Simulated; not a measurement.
# Single-point calculation, with input and output: C₈O

- system: C₈O (slab, 9 atoms in the cell)
- method: DFT, PBE, dispersion d3bj, plane waves, PAW, PAW set soft_1, spin-polarised

The structure derives from an entry of the Crystallography Open Database. Figures and captions count atoms from 1; the log counts them from 0 in places.

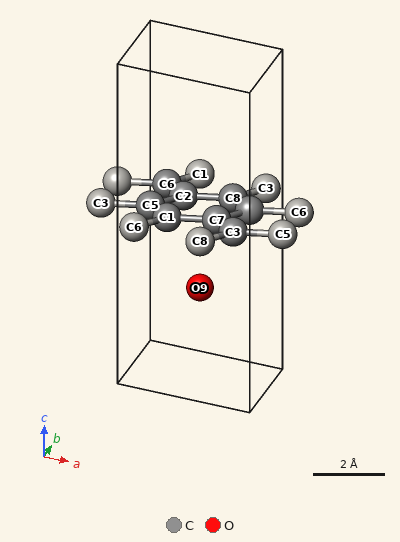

Fig. 1: The structure (ball-and-stick view of the cell of the calculation, with the vacuum cut short, seen slightly off an axis; neighbours outside the cell are drawn fainter; atoms are numbered from 1 in the order of the input).

## Input
```yaml
crystal:
  lattice:
    - [4.9313048858, 1.0e-10, 0.0]
    - [-2.465652443, 4.2706353049, 0.0]
    - [0.0, 0.0, 15.5000331949]
  atoms:
    - { symbol: C, position: [0.3333333333, 0.1666666667, 0.2580650343] }
    - { symbol: C, position: [0.3333333333, 0.6666666667, 0.2580650343] }
    - { symbol: C, position: [0.8333333333, 0.1666666667, 0.2580650343] }
    - { symbol: C, position: [0.8333333333, 0.6666666667, 0.2580650343] }
    - { symbol: C, position: [0.1666666667, 0.3333333333, 0.2580650343] }
    - { symbol: C, position: [0.1666666667, 0.8333333333, 0.2580650343] }
    - { symbol: C, position: [0.6666666667, 0.3333333333, 0.2580650343] }
    - { symbol: C, position: [0.6666666667, 0.8333333333, 0.2580650343] }
    - { symbol: O, position: [0.5, 0.5, 0.1077694345], spin: 2.0 }
basis:
  xc_grid: 2
kpoints:
  mp_grid: { grid: [6, 6, 1] }
hamiltonian:
  xc: pbe
  pseudopotentials: { kind: paw, paw: { folder: soft_1 } }
  dispersion: d3bj
scf:
  occupations: { method: gaussian, width: 0.1 }
output:
  forces: true
  eigenvalues: true
magnetization:
  spin_polarized: true
efield:
  axis: 3
  dipole_correction: true
  ramp_width: 0.04
```

Run on 1 thread of AMD EPYC (Zen 3), 32 GiB of memory available, shared host.

Launch command:
```bash
dft run input.yaml --threads 1 --pin off --max-ram 3072MiB --backend cpu --events-out ev --progress --plain --runs-dir out
```

## The program's output
```
Engine: dft, x86_64-unknown-linux-gnu
Pseudopotentials: kind: paw
Pseudopotential: C, paw, valence charge 4, recommended cutoff 420 eV (normal), [file]
Pseudopotential: O, paw, valence charge 6, recommended cutoff 420 eV (normal), [file]
Functional definition: PBE
  parameter kappa = 0.804
  parameter beta = 0.06672455060314922
  exchange = pbe_x(kappa = kappa, mu = beta*pi^2/3)
  correlation = pbe_c(beta = beta)
Crystal: 9 atoms, lattice volume = 326.428 Å³
Basis set: ecut = 420 eV, 6429 PW (Γ), exchange–correlation on 72×72×216 points (8 copies of the dense FFT grid, shifted against one another)
Bands: 29, of which v1, the nominal top of the filled ones, is band 19 counted from 1 (18 counted from 0)
Symmetry: 12 space group operations
k-points: 7 of 36
Non-local potential: C, projectors of the file, l = 0: 2, l = 1: 2, l = 2: 1
Non-local potential: O, projectors of the file, l = 0: 2, l = 1: 2, l = 2: 1
PAW form: soft (Blöchl's): semilocal exchange-correlation on the pseudo side does not see the compensation charge
PAW one-centre angular grid: C, 110 points (default); XC on 64 Gauss nodes
PAW one-centre angular grid: O, 110 points (default); XC on 64 Gauss nodes
Starting moments: Σ|m| = 2 μB on 1 of 9 sites
Initial wavefunctions: pseudopotential atomic-orbital guess
Functional: x = pbe(κ = 0.804, μ = 0.2195149727645171), c = pbe(β = 0.06672455060314922)
SCF iter   1: F=—  HF=-2574.556095 eV  |F-HF|=—  |Δ(HF+E_count)|=         —  Δρ=3.06e-2 (↑3.01e-2 ↓3.06e-2)  dr2=1.17e1  dr2_m=6.14e-2  M=2.111 μB ∫|m|=2.204 μB  β_m=1.00  ethr=3.10e-3  p=0.000 e·Å  D=4.92e-7 V/Å  ΔV_dip=-0.00 eV  dr2_dipole=3.85e-2  V_vac-E_F(+/−)=7.63/7.63 eV  ⟨swp⟩=9.6  Hψ=2349  notcnv=0  defer=4
efield: sawtooth ramp at fractional position 0.6629 (placed from the atoms, in the widest stretch of the axis that holds none; the zero of the levels goes with the place), width 0.0400; the density the first Hamiltonian is built on has a dipole p = 0.000 e·Å; the dipole correction subtracts the counter field D = 4.92e-7 V/Å, which shifts the + side's vacuum level by -0.00 eV against the − side's; the planar-averaged density in the ramp window peaks in size at 6.3e-7 e/Å³
preconditioner: auto → Resta (q_TF=auto, 1.906 Å⁻¹)  ε∞=1.7  [insulator: Δε(μ)=0.172 eV  Ē_g=15.240 eV  σ=0.100 eV  W_gap=0.70  n_scr=38 (ndim 8)  ℏωp=12.7 eV  f_vac=0.674  D(μ)=3.00/eV (n_scr^D=6)  ε∞_Penn≈1.7  vacuum switching on, ρ_ref=1.7e-2 e/Å³]
spin=Collinear: Resta preconditioning applied to the charge; magnetization (m = ρ↑ − ρ↓) channel mixes plain (no charge-response kernel on spin).
SCF iter   2: F=—  HF=-2571.858185 eV  |F-HF|=—  |Δ(HF+E_count)|=    2.70e0  Δρ=2.77e-2 (↑1.93e-2 ↓2.77e-2)  dr2=5.65e0  dr2_m=2.97e-1  M=1.748 μB ∫|m|=1.784 μB  β_m=0.30  ethr=3.10e-3  p=-0.071 e·Å  D=-3.92e-2 V/Å  ΔV_dip=0.61 eV  dr2_dipole=4.59e-1  V_vac-E_F(+/−)=8.12/7.51 eV  ⟨swp⟩=2.6  Hψ=888  notcnv=0  defer=51  κ⁻¹=1.0e0(r=1)
preconditioner: auto → LDOS  [metal: Δε(μ)=0.093 eV  Ē_g=14.820 eV  σ=0.100 eV  W_gap=0.49  n_scr=38 (ndim 8)  ℏωp=12.7 eV  f_vac=0.681  D(μ)=4.97/eV (n_scr^D=26)]
spin=Collinear: LDOS preconditioning applied to the charge; magnetization (m = ρ↑ − ρ↓) channel mixes plain (no charge-response kernel on spin).
SCF iter   3: F=—  HF=-2571.113093 eV  |F-HF|=—  |Δ(HF+E_count)|=   7.45e-1  Δρ=1.75e-2 (↑1.43e-2 ↓1.75e-2)  dr2=2.76e0  dr2_m=5.84e-2  M=1.889 μB ∫|m|=1.917 μB  β_m=0.30  ethr=3.10e-3  p=0.032 e·Å  D=1.75e-2 V/Å  ΔV_dip=-0.27 eV  dr2_dipole=1.65e-1  V_vac-E_F(+/−)=7.28/7.55 eV  ⟨swp⟩=2.6  Hψ=665  notcnv=0  defer=62  κ⁻¹=5.5e-2(r=2)
SCF iter   4: F=—  HF=-2570.165075 eV  |F-HF|=—  |Δ(HF+E_count)|=   9.48e-1  Δρ=4.95e-3 (↑3.99e-3 ↓4.95e-3)  dr2=1.59e-1  dr2_m=1.12e-2  M=1.889 μB ∫|m|=1.941 μB  β_m=0.30  ethr=3.10e-3  p=0.254 e·Å  D=1.41e-1 V/Å  ΔV_dip=-2.19 eV  dr2_dipole=6.61e-3  V_vac-E_F(+/−)=5.06/7.25 eV  ⟨swp⟩=3.3  Hψ=990  notcnv=0  defer=55  κ⁻¹=2.4e-4(r=3)
SCF iter   5: F=—  HF=-2570.192787 eV  |F-HF|=—  |Δ(HF+E_count)|=   2.77e-2  Δρ=2.39e-3 (↑2.39e-3 ↓1.89e-3)  dr2=2.57e-2  dr2_m=3.05e-3  M=1.889 μB ∫|m|=1.962 μB  β_m=1.00  ethr=4.19e-4  p=0.273 e·Å  D=1.51e-1 V/Å  ΔV_dip=-2.35 eV  dr2_dipole=1.49e-5  V_vac-E_F(+/−)=4.85/7.20 eV  ⟨swp⟩=2.8  Hψ=515  notcnv=0  defer=47  κ⁻¹=2.4e-4(r=4)
SCF iter   6: F=—  HF=-2570.237944 eV  |F-HF|=—  |Δ(HF+E_count)|=   4.52e-2  Δρ=3.80e-3 (↑5.59e-4 ↓3.80e-3)  dr2=2.49e-2  dr2_m=1.06e-2  M=1.889 μB ∫|m|=1.982 μB  β_m=1.00  ethr=6.77e-5  p=0.291 e·Å  D=1.61e-1 V/Å  ΔV_dip=-2.50 eV  dr2_dipole=2.08e-3  V_vac-E_F(+/−)=4.58/7.08 eV  ⟨swp⟩=2.4  Hψ=814  notcnv=0  defer=55  κ⁻¹=2.4e-5(r=5)
SCF iter   7: F=—  HF=-2570.254910 eV  |F-HF|=—  |Δ(HF+E_count)|=   1.70e-2  Δρ=5.62e-3 (↑1.52e-3 ↓5.62e-3)  dr2=5.55e-2  dr2_m=1.31e-2  M=1.889 μB ∫|m|=1.978 μB  β_m=1.00  ethr=6.54e-5  p=0.288 e·Å  D=1.60e-1 V/Å  ΔV_dip=-2.47 eV  dr2_dipole=1.69e-3  V_vac-E_F(+/−)=4.58/7.05 eV  ⟨swp⟩=2.0  Hψ=540  notcnv=0  defer=55  κ⁻¹=1.5e-5(r=6)
SCF iter   8: F=—  HF=-2570.289956 eV  |F-HF|=—  |Δ(HF+E_count)|=   3.50e-2  Δρ=7.45e-3 (↑4.11e-3 ↓7.45e-3)  dr2=1.29e-1  dr2_m=8.63e-3  M=1.889 μB ∫|m|=1.955 μB  β_m=1.20  ethr=6.54e-5  p=0.285 e·Å  D=1.58e-1 V/Å  ΔV_dip=-2.45 eV  dr2_dipole=6.84e-5  V_vac-E_F(+/−)=4.65/7.10 eV  ⟨swp⟩=2.1  Hψ=681  notcnv=0  defer=55
Mixer restart at iter 8: flushing history
spin-set hold released at iteration 8 (site moments contracting): the magnetisation degrees of freedom join the quasi-Newton model from the next iteration; the mixer history was flushed
SCF iter   9: F=—  HF=-2570.292127 eV  |F-HF|=—  |Δ(HF+E_count)|=   2.17e-3  Δρ=4.95e-3 (↑4.06e-3 ↓4.95e-3)  dr2=8.88e-2  dr2_m=7.10e-4  M=1.889 μB ∫|m|=1.944 μB  β_m=0.60  ethr=6.54e-5  p=0.278 e·Å  D=1.54e-1 V/Å  ΔV_dip=-2.39 eV  dr2_dipole=2.63e-4  V_vac-E_F(+/−)=4.73/7.12 eV  ⟨swp⟩=2.0  Hψ=797  notcnv=0  defer=57
density mixer auto → msr1: a metal under ldos (density of states about μ 0.76 of a free-electron gas's, 38 screened modes)
SCF iter  10: F=—  HF=-2570.286069 eV  |F-HF|=—  |Δ(HF+E_count)|=   6.06e-3  Δρ=2.06e-3 (↑2.06e-3 ↓1.26e-3)  dr2=2.90e-2  dr2_m=3.66e-3  M=1.889 μB ∫|m|=1.932 μB  β_m=0.80  ethr=6.54e-5  p=0.265 e·Å  D=1.47e-1 V/Å  ΔV_dip=-2.28 eV  dr2_dipole=1.78e-3  V_vac-E_F(+/−)=4.80/7.08 eV  ⟨swp⟩=2.4  Hψ=712  notcnv=0  defer=57
SCF iter  11: F=—  HF=-2570.291081 eV  |F-HF|=—  |Δ(HF+E_count)|=   5.01e-3  Δρ=8.36e-4 (↑7.08e-4 ↓8.36e-4)  dr2=6.08e-3  dr2_m=7.13e-5  M=1.889 μB ∫|m|=1.943 μB  β_m=0.74  ethr=6.54e-5  p=0.263 e·Å  D=1.46e-1 V/Å  ΔV_dip=-2.26 eV  dr2_dipole=2.10e-4  V_vac-E_F(+/−)=4.71/6.97 eV  ⟨swp⟩=2.1  Hψ=732  notcnv=0  defer=57
SCF iter  12: F=—  HF=-2570.290972 eV  |F-HF|=—  |Δ(HF+E_count)|=   1.09e-4  Δρ=4.18e-4 (↑3.16e-4 ↓4.18e-4)  dr2=1.07e-3  dr2_m=1.29e-4  M=1.889 μB ∫|m|=1.946 μB  β_m=0.68  ethr=1.60e-5  p=0.263 e·Å  D=1.46e-1 V/Å  ΔV_dip=-2.26 eV  dr2_dipole=4.40e-6  V_vac-E_F(+/−)=4.67/6.92 eV  ⟨swp⟩=2.4  Hψ=639  notcnv=0  defer=57
SCF iter  13: F=—  HF=-2570.291185 eV  |F-HF|=—  |Δ(HF+E_count)|=   2.13e-4  Δρ=2.31e-4 (↑5.98e-5 ↓2.31e-4)  dr2=7.09e-5  dr2_m=3.88e-5  M=1.889 μB ∫|m|=1.945 μB  β_m=0.71  ethr=2.81e-6  p=0.260 e·Å  D=1.44e-1 V/Å  ΔV_dip=-2.23 eV  dr2_dipole=1.52e-6  V_vac-E_F(+/−)=4.65/6.89 eV  ⟨swp⟩=2.0  Hψ=657  notcnv=0  defer=57
SCF iter  14: F=—  HF=-2570.291243 eV  |F-HF|=—  |Δ(HF+E_count)|=   5.87e-5  Δρ=4.26e-5 (↑1.86e-5 ↓4.26e-5)  dr2=5.14e-6  dr2_m=2.12e-6  M=1.889 μB ∫|m|=1.945 μB  β_m=0.85  ethr=1.87e-7  p=0.260 e·Å  D=1.44e-1 V/Å  ΔV_dip=-2.23 eV  dr2_dipole=6.37e-7  V_vac-E_F(+/−)=4.66/6.89 eV  ⟨swp⟩=2.1  Hψ=575  notcnv=0  defer=57
SCF iter  15: F=—  HF=-2570.291249 eV  |F-HF|=—  |Δ(HF+E_count)|=   5.75e-6  Δρ=7.03e-6 (↑5.08e-6 ↓7.03e-6)  dr2=1.19e-6  dr2_m=2.76e-8  M=1.889 μB ∫|m|=1.945 μB  β_m=0.77  ethr=1.35e-8  p=0.260 e·Å  D=1.44e-1 V/Å  ΔV_dip=-2.23 eV  dr2_dipole=3.16e-7  V_vac-E_F(+/−)=4.66/6.89 eV  ⟨swp⟩=2.0  Hψ=619  notcnv=0  defer=58
SCF iter  16: F=—  HF=-2570.291249 eV  |F-HF|=—  |Δ(HF+E_count)|=   4.40e-8  Δρ=3.24e-6 (↑2.30e-6 ↓3.24e-6)  dr2=7.97e-8  dr2_m=1.38e-8  M=1.889 μB ∫|m|=1.944 μB  β_m=0.88  ethr=2.63e-10  p=0.260 e·Å  D=1.44e-1 V/Å  ΔV_dip=-2.23 eV  dr2_dipole=1.45e-9  V_vac-E_F(+/−)=4.66/6.89 eV  ⟨swp⟩=16.8  Hψ=2754  notcnv=0
iter 17 met the thresholds in force, and the SCF goes on: an eigenvalue changes by 2.05 meV, over its tolerance of 0.50 meV (output.eigenvalues, Limitations)
SCF iter  17: F=-2570.291249 eV  HF=-2570.291249 eV  |F-HF|=2.18e-9  |Δ(HF+E_count)|=   2.25e-7  Δρ=1.83e-6 (↑9.25e-7 ↓1.83e-6)  dr2=2.61e-8  dr2_m=1.82e-9  M=1.889 μB ∫|m|=1.944 μB  β_m=0.77  ethr=2.10e-10  p=0.260 e·Å  D=1.44e-1 V/Å  ΔV_dip=-2.23 eV  dr2_dipole=2.58e-10  V_vac-E_F(+/−)=4.66/6.89 eV  ⟨swp⟩=8.4  Hψ=1691  notcnv=0
SCF iter  18: F=-2570.291249 eV  HF=-2570.291249 eV  |F-HF|=1.67e-8  |Δ(HF+E_count)|=   9.12e-9  Δρ=8.52e-7 (↑2.92e-7 ↓8.52e-7)  dr2=4.41e-9  dr2_m=6.26e-10  M=1.889 μB ∫|m|=1.944 μB  ethr=6.87e-11  p=0.260 e·Å  D=1.44e-1 V/Å  ΔV_dip=-2.23 eV  dr2_dipole=1.95e-10  V_vac-E_F(+/−)=4.66/6.89 eV  ⟨swp⟩=3.8  Hψ=1557  notcnv=0
SCF 1 converged in 18 iterations: F = -2570.291249 eV  dr2 = 4.41e-9
  greatest PAW one-centre occupation: 0.892 electrons in one spin orbital (limit 2), on the O atom at site 8 (counted from 0), in its partial waves of l = 0
```

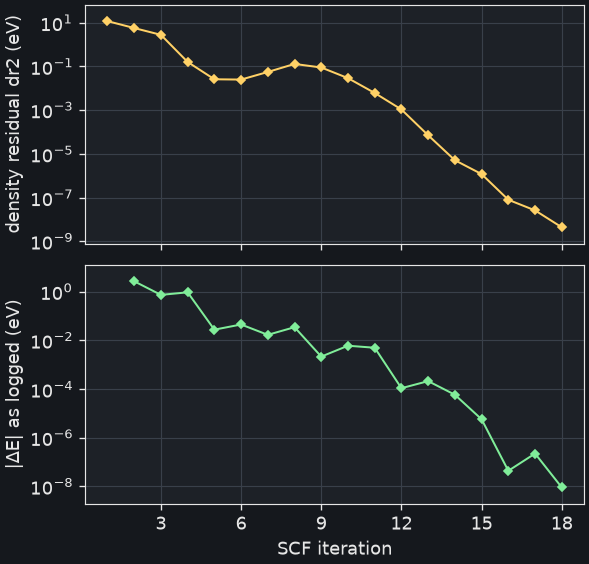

Fig. 2: Convergence of the self-consistent field: density residual dr2 and size of the energy change against the SCF iteration. The residual falls unevenly and jumps up by a factor of two or more 2 times on the way down.

```
SCF converged after 18 iterations
an eigenvalue changed by more than its tolerance at an iteration that met the thresholds in force, so the SCF went on 1 time: the last check found none over its tolerance
Magnetization: 1.8889 μB (19.9444 up, 18.0556 down)
Absolute magnetization: 1.9444 μB (∫|ρ↑−ρ↓|, with the PAW one-centre terms)
Spin contamination: 0.0201 ħ² per cell (⟨S²⟩ above its minimum at these occupations)
Per-site moments (μB) at R_I (Å): [(0.01295983700966558, 0.5872123544278145), (0.012959837009665598, 0.5872123544278144), (-0.004769087091295031, 0.5872123544278144), (0.012959837009665593, 0.5872123544278144), (0.012959837009665558, 0.5872123544278144), (-0.004769087091294995, 0.5872123544278144), (0.012959837009665572, 0.5872123544278145), (0.012959837009665551, 0.5872123544278144), (1.6642351419624666, 1.126166948026439)]
Free energy (F): -2570.291249 eV
Harris-Foulkes:  -2570.291249 eV  (|F-HF|=1.67e-8)
Internal energy: -2570.274858 eV  (E = F + TS)
E sigma→0 (E₀):  -2570.283054 eV
Entropy (-TS):   -0.016392 eV (-1.821 meV/atom)
Fermi energy:    -2.990105 eV
Dipole field:    D = 0.143872 V/Å  (p = 0.259538 e·Å, saw-weighted, corrected)
Work function:   Φ+ = 4.6566 eV   Φ− = 6.8867 eV
Levels:          The Fermi level and band energies are counted from a zero that moves with the ramp; work functions are not
--- Per-component energies (eV) ---
  E_band       = -432.618492
  E_kinetic    = 865.890673
  E_local      = -11673.545997  (includes V_loc(G=0)·N_el)
  E_nonlocal   = 241.494012
  E_hartree    = 5395.032900
  E_xc         = -443.123322
  E_vxc        = -548.231373  (∫ρ·V_xc dr)
  E_paw        = -961.869269  (= ΣΔE_a)
  E_vpaw       = -103.971922  (= ΣTr[D̂ρ^β])
  E_aug_tail   = 0.000832  (compensation charges beyond the density's cutoff)
  E_efield     = 0.018670  (sawtooth field / dipole correction)
  E_vefield    = -4.319760  (∫n·V_field dr)
  E_ewald      = 4006.637357
  E_disp       = -0.810714  (pairwise vdW)
  E_smearing   = -0.016392  (= −TS)
  E_closure    = 0.000000  (closes the sum)
  Σ components = -2570.291249   (vs F -2570.291249, Δ=0.00e0)
--- Forces (eV/Å), atoms counted from 1 ---
  atom   1  C      0.00000000    -0.13356707    -0.02496290
  atom   2  C     -0.11567247     0.06678353    -0.02496290
  atom   3  C     -0.00000000     0.00000000     0.07464418
  atom   4  C      0.11567247     0.06678353    -0.02496290
  atom   5  C     -0.11567247    -0.06678353    -0.02496290
  atom   6  C      0.00000000     0.00000000     0.07464418
  atom   7  C      0.11567247    -0.06678353    -0.02496290
  atom   8  C     -0.00000000     0.13356707    -0.02496290
  atom   9  O      0.00000000     0.00000000     0.00038470
  max |Σ_I F_I| component: 1.04e-4 eV/Å
--- Band table (eV; the first three rows and the last of 14) ---
  k-point 0 ↑: bands = ["-22.1301", "-20.5705", "-16.8770", "-16.8770", "-16.8065", "-15.8133", "-15.8133", "-15.8078", "-10.1556", "-9.0343", "-8.9997", "-8.9997", "-6.3056", "-5.6913", "-5.6913", "-5.6236", "-5.6236", "-4.8162", "-4.4255", "-4.4255", "-0.8465", "-0.8465", "-0.5892", "1.0635", "2.8328", "3.1980", "4.8119", "4.8119", "4.8338"]
  k-point 1 ↑: bands = ["-21.9699", "-20.5708", "-18.1073", "-17.2661", "-17.2258", "-15.1563", "-15.1451", "-14.3110", "-9.9680", "-9.5051", "-9.4830", "-8.8479", "-6.4767", "-6.2740", "-5.9640", "-5.8504", "-5.7314", "-5.1688", "-4.6499", "-4.4893", "-0.5806", "-0.4404", "0.3070", "1.2887", "3.0752", "3.4239", "4.9018", "5.2625", "5.5480"]
  k-point 2 ↑: bands = ["-21.4989", "-20.5732", "-19.4792", "-17.6795", "-17.6395", "-13.9918", "-13.9796", "-12.2130", "-10.6453", "-10.6250", "-9.4117", "-8.3736", "-7.9132", "-7.3672", "-6.7567", "-6.1553", "-5.8180", "-5.2897", "-4.8848", "-4.5914", "-0.0375", "0.0717", "1.9531", "2.3890", "3.7755", "4.0984", "4.6070", "5.1583", "5.7413"]
  k-point 6 ↓: bands = ["-20.1822", "-20.1088", "-20.1088", "-17.6580", "-15.1492", "-15.1492", "-13.1184", "-10.3376", "-10.3376", "-10.3065", "-8.9900", "-8.9788", "-8.9788", "-7.8107", "-7.8107", "-7.8027", "-3.3374", "-3.3374", "-2.2983", "-2.2704", "-2.2704", "3.7318", "3.7318", "3.8107", "3.8890", "3.8890", "3.9025", "5.5508", "5.5508"]
```

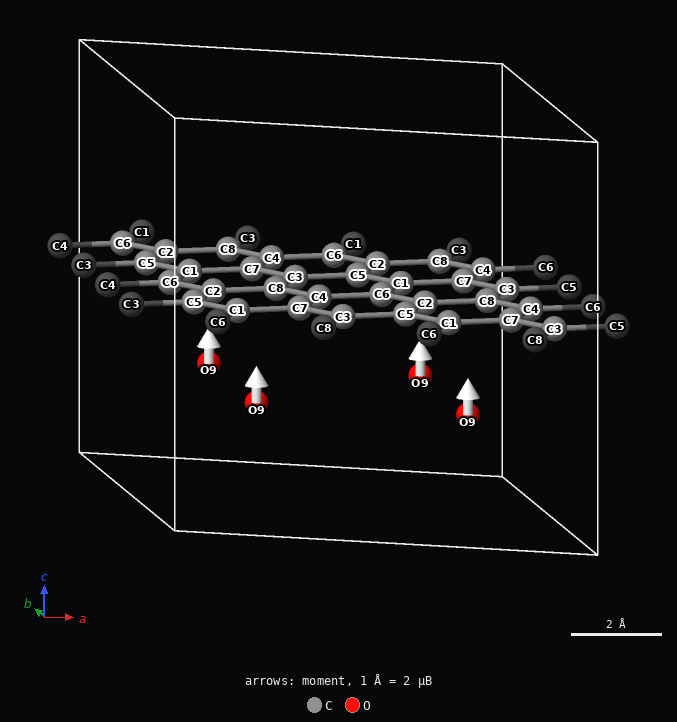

Fig. 3: Magnetic moments of the sites as white arrows (ball-and-stick view of the 2 × 2 repeat of the cell, with the vacuum cut short, seen slightly off an axis; neighbours outside the cell are drawn fainter; atoms are numbered from 1 in the order of the input); small moments hardly show. The run is collinear, so the axis drawn is arbitrary. Site moments: O9 (1.66 μB). They are counted near the atoms and needn't add up to the moment of the cell.

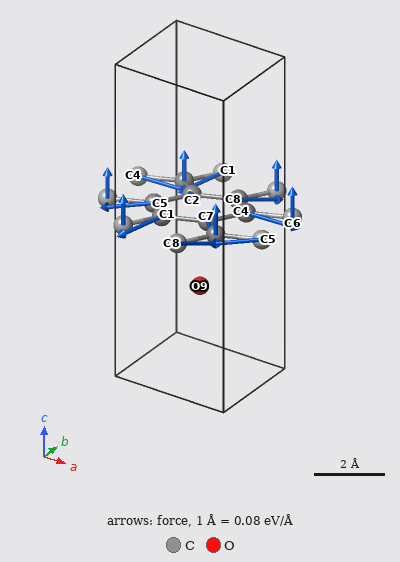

Fig. 4: Forces on the atoms as blue arrows (ball-and-stick view of the cell of the calculation, with the vacuum cut short, seen slightly off an axis; neighbours outside the cell are drawn fainter; atoms are numbered from 1 in the order of the input). The largest act on C1, C2, C4, C5, C7, C8 (0.14 eV/Å); C3, C6 (0.07 eV/Å). The geometry is not a stationary point of this energy.

## Key numbers

- outcome: converged
- electrons treated: 38
- free energy: −2570.2912 eV
- Fermi energy: −2.990 eV
- gap on the k-point mesh: none (metallic)
- net moment of the cell: 1.89 μB
- integrated absolute moment: 1.94 μB
- largest force (length of the vector): 0.136 eV/Å
- wall time: 15 s
- peak memory: 0.55 GiB

## Remarks

Settings chosen away from the usual ones: basis.xc_grid set to 2; basis.ecutwfc removed.
